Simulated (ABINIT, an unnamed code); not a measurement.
## YbP (Fm-3m): phonons and their coupling to the electrons

Aim: phonons of metallic YbP (Fm-3m) and how strongly they couple to the electrons.

Calculated with ABINIT 10.8.3; DFT PBE, scalar-relativistic, plane waves, PseudoDojo norm-conserving, 4f in core pseudopotentials.

## Step 1: The structure

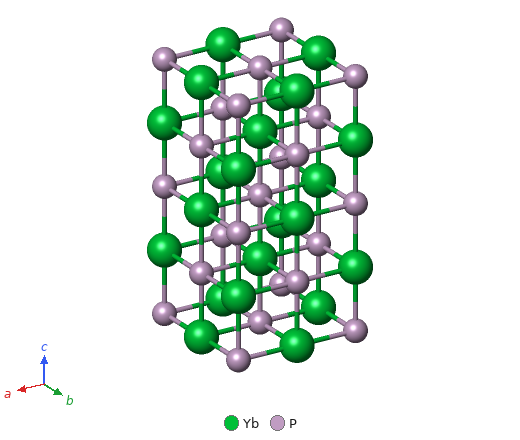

The starting structure, seen from a free direction (ytterbium green, phosphorus pink). 1×1×2 cells are drawn. This picture shows the conventional cell, with its axes. Some periodic images of atoms are drawn too.

## Step 2: A probe with smearing

A first run with smearing and empty bands tells whether the crystal has a gap, which decides between fixed occupations and smearing later on.

File probe.abi:

```
# ground state
tolvrs 1.0d-08
prtden 1
prtwf 1

# basis, mesh and filling
ecut 19.0
ngkpt 6 6 6
nshiftk 1
shiftk 0.0 0.0 0.0
istwfk *1
occopt 7
tsmear 0.005
nband 14
nstep 100
diemac 9.0
prtebands 0
prtgsr 0

# cell and atoms
acell 7.41812613 7.41812613 7.41812613
rprim 
    0.0 0.7071067812 0.7071067812
    0.7071067812 0.0 0.7071067812
    0.7071067812 0.7071067812 0.0
ntypat 2
znucl 70 15
natom 2
typat 1 2
xred 
    0.5 0.5 0.5
    0.0 0.0 0.0
pp_dirpath "./pseudo"
pseudos "Yb.upf, P.upf"
```

The run is started by

```sh
$ OMP_NUM_THREADS=1 mpirun -n 8 abinit probe.abi > probe.log
```

Numbers of over 12 decimals in the logs are rounded to 6 here.

probe.abo, the main output file:

```text
[banners, grids, parts of the stress and lines that vanish by symmetry left out]
- input  file    -> probe.abi
- output file    -> probe.abo
- root for input  files -> probei
[...]
Symmetries : space group Fm -3 m (#225); Bravais cF (face-center cubic)
[...]
mpw =        1158          nfft =       27000          nkpt =          16
[...]
== DATASET  1 ==================================================================
[...]
cutoff_energies: {ecut:  19.0, pawecutdg:  -1.0, }
[...]
ETOT  1  -53.579643226090    -5.358E+01 6.484E-02 7.193E+01
 ETOT  2  -53.612507913330    -3.286E-02 9.675E-04 2.218E+01
 ETOT  3  -53.619932697433    -7.425E-03 1.596E-03 9.812E-03
 ETOT  4  -53.619936622102    -3.925E-06 5.198E-04 3.577E-04
 ETOT  5  -53.619936771320    -1.492E-07 7.752E-04 2.122E-06
 ETOT  6  -53.619936771796    -4.761E-10 2.159E-04 1.355E-07
 ETOT  7  -53.619936771818    -2.282E-11 2.766E-04 1.730E-09
 At SCF step    7       vres2   =  1.73E-09 < tolvrs=  1.00E-08 =>converged.
[...]
sigma(1 1)=  1.16915386E-04  sigma(3 2)=  0.00000000E+00
  sigma(2 2)=  1.16915386E-04  sigma(3 1)=  0.00000000E+00
  sigma(3 3)=  1.16915386E-04  sigma(2 1)=  0.00000000E+00
[...]
convergence: {deltae: -2.282E-11, res2:  1.730E-09, residm:  2.766E-04, diffor: null, }
etotal    :  -5.36199368E+01
[...]
sigma(1 1)=  1.16915386E-04  sigma(3 2)=  0.00000000E+00
  sigma(2 2)=  1.16915386E-04  sigma(3 1)=  0.00000000E+00
  sigma(3 3)=  1.16915386E-04  sigma(2 1)=  0.00000000E+00
[...]
- sigma(1 1)=  3.43976942E+00  sigma(3 2)=  0.00000000E+00
- sigma(2 2)=  3.43976942E+00  sigma(3 1)=  0.00000000E+00
- sigma(3 3)=  3.43976942E+00  sigma(2 1)=  0.00000000E+00
[...]
fcart     -0.0000000000E+00 -0.0000000000E+00 -0.0000000000E+00
           strten      1.1691538618E-04  1.1691538618E-04  1.1691538618E-04
================================================================================

[key lines of the parts left out:]
pressure_GPa:  -3.4398E+00
```

Run time: 2.9 s. Hardware: 8 MPI ranks of Arm Neoverse V2, shared host.

Read from the output:

```yaml
volume_per_atom: 21.39 Å³
pressure: -3.440 GPa
gap_on_the_k_mesh: 0 eV
```

No gap opens on this mesh, so smearing is kept; the printed pressure holds the stress of the finite basis too.

## Step 3: Relaxing the cell and atoms

The harmonic expansion needs vanishing forces, and a free crystal bears no stress, so cell and atoms are brought to rest. Stress is more sensitive to the basis than forces are: the last 3 Ha under the cutoff are smoothed with ecutsm, and the cutoff is raised above that of the later runs.

File relax.abi:

```
# relaxation
ionmov 2
optcell 2
dilatmx 1.08
ntime 40
tolmxf 1.0d-05
tolvrs 1.0d-14
prtwf 0
prtden 0
chksymtnons 0

# basis, mesh and filling
ecut 25.0
ecutsm 3.0
ngkpt 8 8 8
nshiftk 1
shiftk 0.0 0.0 0.0
istwfk *1
occopt 7
tsmear 0.01
nband 14
nstep 100
diemac 1000000.0
prtebands 0
prtgsr 0

# cell and atoms
acell 7.41812613 7.41812613 7.41812613
rprim 
    0.0 0.7071067812 0.7071067812
    0.7071067812 0.0 0.7071067812
    0.7071067812 0.7071067812 0.0
ntypat 2
znucl 70 15
natom 2
typat 1 2
xred 
    0.5 0.5 0.5
    0.0 0.0 0.0
pp_dirpath "./pseudo"
pseudos "Yb.upf, P.upf"
```

The run is started by

```sh
$ OMP_NUM_THREADS=1 mpirun -n 8 abinit relax.abi > relax.log
```

relax.abo, the main output file:

```text
[banners, grids, parts of the stress and lines that vanish by symmetry left out]
- input  file    -> relax.abi
- output file    -> relax.abo
- root for input  files -> relaxi
[...]
Symmetries : space group Fm -3 m (#225); Bravais cF (face-center cubic)
[...]
mpw =        2200          nfft =       64000          nkpt =          29
[...]
== DATASET  1 ==================================================================
[...]
cutoff_energies: {ecut:  25.0, pawecutdg:  -1.0, }
[...]
ETOT  1  -53.582335884799    -5.358E+01 5.421E-02 1.642E+02
 ETOT  2  -53.622159705207    -3.982E-02 5.985E-03 2.810E+01
 ETOT  3  -53.626046129947    -3.886E-03 7.813E-04 1.181E-02
 ETOT  4  -53.626047510058    -1.380E-06 7.629E-04 6.337E-05
 ETOT  5  -53.626047516409    -6.351E-09 7.418E-04 4.057E-06
[...]
At SCF step   10       vres2   =  6.65E-16 < tolvrs=  1.00E-14 =>converged.
[...]
sigma(1 1)=  4.29599372E-07  sigma(3 2)=  0.00000000E+00
  sigma(2 2)=  4.29599372E-07  sigma(3 1)=  0.00000000E+00
  sigma(3 3)=  4.29599372E-07  sigma(2 1)=  0.00000000E+00
[...]
convergence: {deltae: -1.648E-12, res2:  6.655E-16, residm:  1.603E-04, diffor: null, }
etotal    :  -5.36260475E+01
[...]
ETOT  1  -53.626047514890    -5.363E+01 8.186E-05 5.708E-05
[...]
At SCF step    7       vres2   =  6.36E-15 < tolvrs=  1.00E-14 =>converged.
[...]
sigma(1 1)=  3.11635533E-07  sigma(3 2)=  0.00000000E+00
  sigma(2 2)=  3.11635533E-07  sigma(3 1)=  0.00000000E+00
  sigma(3 3)=  3.11635533E-07  sigma(2 1)=  0.00000000E+00
[...]
convergence: {deltae:  1.009E-12, res2:  6.360E-15, residm:  7.964E-06, diffor: null, }
etotal    :  -5.36260475E+01
[...]
ETOT  1  -53.626047483355    -5.363E+01 4.185E-06 3.982E-04
[...]
ETOT  7  -53.626047525528     9.734E-13 3.992E-07 4.490E-14
 ETOT  8  -53.626047525530    -1.208E-12 3.332E-07 6.212E-17
 At SCF step    8       vres2   =  6.21E-17 < tolvrs=  1.00E-14 =>converged.
[...]
sigma(1 1)= -2.73726901E-11  sigma(3 2)=  0.00000000E+00
  sigma(2 2)= -2.73726883E-11  sigma(3 1)=  0.00000000E+00
  sigma(3 3)= -2.73726892E-11  sigma(2 1)=  0.00000000E+00
[...]
convergence: {deltae: -1.208E-12, res2:  6.212E-17, residm:  3.332E-07, diffor: null, }
etotal    :  -5.36260475E+01
[...]
At Broyd/MD step   3, gradients are converged :
[...]
sigma(1 1)= -2.73726901E-11  sigma(3 2)=  0.00000000E+00
  sigma(2 2)= -2.73726883E-11  sigma(3 1)=  0.00000000E+00
  sigma(3 3)= -2.73726892E-11  sigma(2 1)=  0.00000000E+00
[...]
- sigma(1 1)= -8.05332345E-07  sigma(3 2)=  0.00000000E+00
- sigma(2 2)= -8.05332294E-07  sigma(3 1)=  0.00000000E+00
- sigma(3 3)= -8.05332320E-07  sigma(2 1)=  0.00000000E+00
[...]
fcart     -0.0000000000E+00 -0.0000000000E+00 -0.0000000000E+00
           strten     -2.7372690052E-11 -2.7372688317E-11 -2.7372689185E-11
================================================================================

[key lines of the parts left out:]
pressure_GPa:   8.0533E-07
Total energy (etotal) [Ha]= -5.36260475255295E+01
```

It took 14 s on 8 MPI ranks.

Little changed from the start: no atom moved by 0.005 Å and no cell edge by 0.1 %.

This step gave:

| Quantity | Value |
| --- | --- |
| volume per atom | 21.38 Å³ |
| pressure | 8.05e-7 GPa |

The volume changes by -0.0 % in this run and stands -0.0 % from the first cell.

## Step 4: Ground state

First-order wavefunctions inherit every error of the ground state, hence the very tight tolvrs. Smearing stays on, as the first look found no gap above 0.3 eV.

File gs.abi:

```
# ground state
tolvrs 1.0d-16
prtden 1
prtwf 1

# basis, mesh and filling
ecut 19.0
ngkpt 8 8 8
nshiftk 1
shiftk 0.0 0.0 0.0
istwfk *1
occopt 7
tsmear 0.01
nband 14
nstep 100
diemac 1000000.0
prtebands 0
prtgsr 0

# cell and atoms
acell 7.417777994 7.417777994 7.417777994
rprim 
    0.0 0.7071067812 0.7071067812
    0.7071067812 0.0 0.7071067812
    0.7071067812 0.7071067812 0.0
ntypat 2
znucl 70 15
natom 2
typat 1 2
xred 
    0.5 0.5 0.5
    0.0 0.0 0.0
pp_dirpath "./pseudo"
pseudos "Yb.upf, P.upf"
```

The run is started by

```sh
$ OMP_NUM_THREADS=1 mpirun -n 8 abinit gs.abi > gs.log
```

gs.abo, the main output file:

```text
[banners, grids, parts of the stress and lines that vanish by symmetry left out]
- input  file    -> gs.abi
- output file    -> gs.abo
- root for input  files -> gsi
[...]
Symmetries : space group Fm -3 m (#225); Bravais cF (face-center cubic)
[...]
mpw =        1158          nfft =       27000          nkpt =          29
[...]
== DATASET  1 ==================================================================
[...]
cutoff_energies: {ecut:  19.0, pawecutdg:  -1.0, }
[...]
ETOT  1  -53.579432310794    -5.358E+01 7.956E-02 7.182E+01
 ETOT  2  -53.615992153540    -3.656E-02 8.404E-03 1.315E+01
 ETOT  3  -53.620281555784    -4.289E-03 1.203E-02 7.284E-03
 ETOT  4  -53.620286731200    -5.175E-06 1.144E-03 9.975E-05
 ETOT  5  -53.620286760842    -2.964E-08 7.277E-04 1.307E-06
[...]
ETOT 10  -53.620286761170     3.340E-13 3.674E-05 3.790E-16
 ETOT 11  -53.620286761169     7.461E-13 6.012E-06 1.341E-17
 At SCF step   11       vres2   =  1.34E-17 < tolvrs=  1.00E-16 =>converged.
[...]
sigma(1 1)=  1.21660362E-04  sigma(3 2)=  0.00000000E+00
  sigma(2 2)=  1.21660362E-04  sigma(3 1)=  0.00000000E+00
  sigma(3 3)=  1.21660362E-04  sigma(2 1)=  0.00000000E+00
[...]
convergence: {deltae:  7.461E-13, res2:  1.341E-17, residm:  6.012E-06, diffor: null, }
etotal    :  -5.36202868E+01
[...]
sigma(1 1)=  1.21660362E-04  sigma(3 2)=  0.00000000E+00
  sigma(2 2)=  1.21660362E-04  sigma(3 1)=  0.00000000E+00
  sigma(3 3)=  1.21660362E-04  sigma(2 1)=  0.00000000E+00
[...]
- sigma(1 1)=  3.57937142E+00  sigma(3 2)=  0.00000000E+00
- sigma(2 2)=  3.57937142E+00  sigma(3 1)=  0.00000000E+00
- sigma(3 3)=  3.57937142E+00  sigma(2 1)=  0.00000000E+00
[...]
fcart     -0.0000000000E+00 -0.0000000000E+00 -0.0000000000E+00
           strten      1.2166036181E-04  1.2166036181E-04  1.2166036181E-04
================================================================================

[key lines of the parts left out:]
pressure_GPa:  -3.5794E+00
```

Elapsed: 4.5 s, on 8 MPI ranks.

Numbers from this step:

```
pressure : -3.579 GPa
```

The cell stands at -3.6 GPa: the relaxation ran with a smoothed and higher cutoff, and the difference is a stress of the finite basis. A stress of this size shows a cutoff too low for these files.

## Step 5: Linear response at Γ

At q = 0 one unit cell holds all displacements. The response is solved for single atoms along the cell's directions, and symmetry skips those that follow from others. The crystal is treated as a metal, which screens a static field, so no field response is asked.

File dfpt_gamma.abi:

```

# common to the responses
getwfk_filepath "gso_WFK"
kptopt 2
nqpt 1
qpt 0.0 0.0 0.0
asr 0
chneut 0

# displacements
rfphon 1
rfatpol 1 2
rfdir 1 1 1
tolvrs 1.0d-10
prtwf 0
prtpot 1

# basis, mesh and filling
ecut 19.0
ngkpt 8 8 8
nshiftk 1
shiftk 0.0 0.0 0.0
istwfk *1
occopt 7
tsmear 0.01
nband 14
nstep 100
diemac 1000000.0
prtebands 0
prtgsr 0

# cell and atoms
acell 7.417777994 7.417777994 7.417777994
rprim 
    0.0 0.7071067812 0.7071067812
    0.7071067812 0.0 0.7071067812
    0.7071067812 0.7071067812 0.0
ntypat 2
znucl 70 15
natom 2
typat 1 2
xred 
    0.5 0.5 0.5
    0.0 0.0 0.0
pp_dirpath "./pseudo"
pseudos "Yb.upf, P.upf"
```

The run is started by

```sh
$ OMP_NUM_THREADS=1 mpirun -n 8 abinit dfpt_gamma.abi > dfpt_gamma.log
```

dfpt_gamma.abo, the main output file:

```text
[banners, grids, parts of the stress and lines that vanish by symmetry left out]
- input  file    -> dfpt_gamma.abi
- output file    -> dfpt_gamma.abo
- root for input  files -> dfpt_gammai
- root for output files -> dfpt_gammao

 Symmetries : space group Fm -3 m (#225); Bravais cF (face-center cubic)
================================================================================
 Values of the parameters that define the memory need of the present run (RF).
     intxc =       0      iscf =       7    lmnmax =       8     lnmax =       8
     mgfft =      30  mpssoang =       4    mqgrid =    3001     natom =       2
  nloc_mem =       1    nspden =       1   nspinor =       1    nsppol =       1
      nsym =      48    n1xccc =    2501    ntypat =       2    occopt =       7
   xclevel =       2
-    mband =          14        mffmem =           1         mkmem =          33
-   mkqmem =          33        mk1mem =          33           mpw =        1158
      nfft =       27000          nkpt =         260
- my_mband =          14
================================================================================
================================================================================

--------------------------------------------------------------------------------
------------- Echo of variables that govern the present computation ------------
--------------------------------------------------------------------------------
-
- outvars: echo of selected default values
-   iomode0 =  0 , fftalg0 =312 , wfoptalg0 =  0
-
- outvars: echo of global parameters not present in the input file
-  max_nthreads =    1
-
 -outvars: echo values of preprocessed input variables
 [... echo left out ...]
================================================================================

 chkinp: Checking input parameters for consistency.

[...]
== DATASET  1 ==================================================================
-   mpi_nproc: 8, omp_nthreads: 1 (-1 if OMP is not activated)

--- !DatasetInfo
iteration_state: {dtset: 1, }
dimensions: {natom: 2, nkpt: 260, mband: 14, nsppol: 1, nspinor: 1, nspden: 1, mpw: 1158, }
cutoff_energies: {ecut:  19.0, pawecutdg:  -1.0, }
electrons: {nelect:   1.60000000E+01, charge:   0.00000000E+00, occopt:   7.00000000E+00, tsmear:   1.00000000E-02, }
meta: {optdriver: 1, rfphon: 1, }
...

 mkfilename: getwfk from: gso_WFK

 Real(R)+Recip(G) space primitive vectors, cartesian coordinates (Bohr,Bohr^-1):
 R(1)=  0.0000000  5.2451611  5.2451611  G(1)= -0.0953260  0.0953260  0.0953260
 R(2)=  5.2451611  0.0000000  5.2451611  G(2)=  0.0953260 -0.0953260  0.0953260
 R(3)=  5.2451611  5.2451611  0.0000000  G(3)=  0.0953260  0.0953260 -0.0953260
 Unit cell volume ucvol=  2.8860676E+02 bohr^3
 Angles (23,13,12)=  6.00000000E+01  6.00000000E+01  6.00000000E+01 degrees
 setup1 : take into account q-point for computing boxcut.

 getcut: wavevector=  0.0000  0.0000  0.0000  ngfft=  30  30  30
         ecut(hartree)=     19.000   => boxcut(ratio)=   2.06342

--- Pseudopotential description ------------------------------------------------
- pspini: atom type   1  psp file is ./pseudo/Yb.upf

- pspini: atom type   2  psp file is ./pseudo/P.upf

   5.67557437E+02                                ecore*ucvol(ha*bohr**3)
--------------------------------------------------------------------------------

 ==>  initialize data related to q vector <==

 The list of irreducible perturbations for this q vector is:
    1)    idir= 1    ipert=   1
    2)    idir= 1    ipert=   2

[...]
The perturbation idir=   2  ipert=   1 is
 symmetric of a previously calculated perturbation.
 So, its SCF calculation is not needed.

 The perturbation idir=   3  ipert=   1 is
 symmetric of a previously calculated perturbation.
 So, its SCF calculation is not needed.

 The perturbation idir=   2  ipert=   2 is
 symmetric of a previously calculated perturbation.
 So, its SCF calculation is not needed.

 The perturbation idir=   3  ipert=   2 is
 symmetric of a previously calculated perturbation.
 So, its SCF calculation is not needed.

--------------------------------------------------------------------------------
 Perturbation wavevector (in red.coord.)   0.000000  0.000000  0.000000
 Perturbation : displacement of atom   1   along direction   1
 Found     4 symmetries that leave the perturbation invariant.

[...]
dfpt_looppert : total number of electrons, from k and k+q
  fully or partially occupied states are    1.600000E+01 and    1.600000E+01.
 Initialisation of the first-order wave-functions :
  ireadwf=   0

--- !BeginCycle
iteration_state: {dtset: 1, }
solver: {iscf: 7, nstep: 100, nline: 4, wfoptalg: 0, }
tolerances: {tolvrs: 1.00E-10, }
...

     iter   2DEtotal(Ha)        deltaE(Ha) residm    vres2
-ETOT  1   3.764765     -1.363E+03 4.270E+00 4.757E+02
 ETOT  2   3.060128     -7.046E-01 4.337E-02 1.835E+01
 ETOT  3   3.048235     -1.189E-02 7.867E-04 7.919E-01
 ETOT  4   3.047850     -3.846E-04 3.677E-05 3.830E-02
 ETOT  5   3.047834     -1.621E-05 1.111E-06 8.083E-04
[...]
At SCF step    9       vres2   =  7.95E-12 < tolvrs=  1.00E-10 =>converged.
[...]
Mean square residual over all n,k,spin=   20.154E-15; max=  34.130E-13

 Thirteen components of 2nd-order total energy (hartree) are
 1,2,3: 0th-order hamiltonian combined with 1st-order wavefunctions
     kin0=   7.82535696E+02 eigvalue=   1.61919522E+02  local=  -4.02880894E+02
 4,5,6: 1st-order hamiltonian combined with 1st and 0th-order wfs
 loc psp =  -1.96059582E+03  Hartree=   5.21139305E+02     xc=  -1.18203288E+02
 note that "loc psp" includes a xc core correction that could be resolved
 7,8,9: eventually, occupation + non-local contributions
    edocc=   2.74833713E+02     enl0=   1.44553238E+02   enl1=  -7.67198769E+02
 1-9 gives the relaxation energy (to be shifted if some occ is /=2.0)
   erelax=  -1.36389729E+03
 10,11,12 Non-relaxation  contributions : frozen-wavefunctions and Ewald
 fr.local=   8.91737012E+02 fr.nonlo=   3.86929755E+02  Ewald=   4.39230475E+01
 13,14 Frozen wf xc core corrections (1) and (2)
 frxc 1  =  -1.85872742E+02  frxc 2 =   2.30228055E+02
 Resulting in :
 2DEtotal=    0.3047833448E+01 Ha. Also 2DEtotal=    0.829357731758E+02 eV
    (2DErelax=   -1.3638972943E+03 Ha. 2DEnonrelax=    1.3669451277E+03 Ha)
    (  non-var. 2DEtotal :    3.0478344160E+00 Ha)

[...]
Perturbation wavevector (in red.coord.)   0.000000  0.000000  0.000000
 Perturbation : displacement of atom   2   along direction   1
 Found     4 symmetries that leave the perturbation invariant.

--------------------------------------------------------------------------------

--------------------------------------------------------------------------------

 dfpt_looppert : total number of electrons, from k and k+q
  fully or partially occupied states are    1.600000E+01 and    1.600000E+01.
 Initialisation of the first-order wave-functions :
  ireadwf=   0

--- !BeginCycle
iteration_state: {dtset: 1, }
solver: {iscf: 7, nstep: 100, nline: 4, wfoptalg: 0, }
tolerances: {tolvrs: 1.00E-10, }
...

     iter   2DEtotal(Ha)        deltaE(Ha) residm    vres2
-ETOT  1   4.037808     -1.926E+02 1.041E+00 1.424E+03
[...]
ETOT  8   3.046517     -9.294E-12 1.334E-11 4.206E-10
 ETOT  9   3.046517      3.695E-13 8.335E-13 9.281E-12

 At SCF step    9       vres2   =  9.28E-12 < tolvrs=  1.00E-10 =>converged.
[...]
Mean square residual over all n,k,spin=   39.754E-16; max=  83.345E-14

 Thirteen components of 2nd-order total energy (hartree) are
 1,2,3: 0th-order hamiltonian combined with 1st-order wavefunctions
     kin0=   1.58254633E+02 eigvalue=  -7.15886480E+00  local=  -1.00952013E+02
 4,5,6: 1st-order hamiltonian combined with 1st and 0th-order wfs
 loc psp =  -1.21236495E+02  Hartree=   4.89879854E+01     xc=  -1.83998057E+01
 note that "loc psp" includes a xc core correction that could be resolved
 7,8,9: eventually, occupation + non-local contributions
    edocc=   1.87117775E+01     enl0=   9.41809380E+01   enl1=  -2.66012805E+02
 1-9 gives the relaxation energy (to be shifted if some occ is /=2.0)
   erelax=  -1.93624650E+02
 10,11,12 Non-relaxation  contributions : frozen-wavefunctions and Ewald
 fr.local=   1.95151775E+01 fr.nonlo=   1.39176462E+02  Ewald=   4.39230475E+01
 13,14 Frozen wf xc core corrections (1) and (2)
 frxc 1  =  -2.13740066E+01  frxc 2 =   1.54304867E+01
 Resulting in :
 2DEtotal=    0.3046516981E+01 Ha. Also 2DEtotal=    0.828999502862E+02 eV
    (2DErelax=   -1.9362465011E+02 Ha. 2DEnonrelax=    1.9667116709E+02 Ha)
    (  non-var. 2DEtotal :    3.0465169563E+00 Ha)

[...]
---- first-order wavefunction calculations are completed ----

 ==> Compute Derivative Database <==

 [... matrices left out ...]
  Phonon wavevector (reduced coordinates) :  0.00000  0.00000  0.00000
 Phonon energies in Hartree :
  -5.160832E-06 -5.160831E-06 -5.160831E-06  1.075293E-03  1.075293E-03
   1.075293E-03
 Phonon frequencies in cm-1    :
- -1.132672E+00 -1.132672E+00 -1.132671E+00  2.359995E+02  2.359995E+02
-  2.359995E+02

== END DATASET(S) ==============================================================
================================================================================

 -outvars: echo values of variables after computation
            acell      7.4177779940E+00  7.4177779940E+00  7.4177779940E+00 Bohr
           etotal      3.0465169814E+00
            fcart      0.0000000000E+00  0.0000000000E+00  0.0000000000E+00
           strten      0.0000000000E+00  0.0000000000E+00  0.0000000000E+00
================================================================================
```

Elapsed: 15 s, on 8 MPI ranks; 2 min of CPU time.

Read from the output:

| Property | Result |
| --- | --- |
| largest acoustic frequency at the zone centre before the sum rule | -1.13 cm⁻¹ |
| highest optical zone-centre mode (no LO-TO term) | 236 cm⁻¹ |
| lowest optical zone-centre mode | 236 cm⁻¹ |

The acoustic modes at Γ come out as far as 1.1 cm⁻¹ from zero, where they should vanish, a small numerical error.

[end of part 1 of 5]

[Host names and launcher messages were left out of these logs when they were recorded.]

[Logs are printed without paths, hosts, clocks, repeated set-up lines and the standing remarks that a program may print on its own settings, such as how far it seeks lower states.]

[Hosts, paths, dates, database ids (printed as entryN), source tags and the programs' standing remarks are cut or masked in the printed files.]
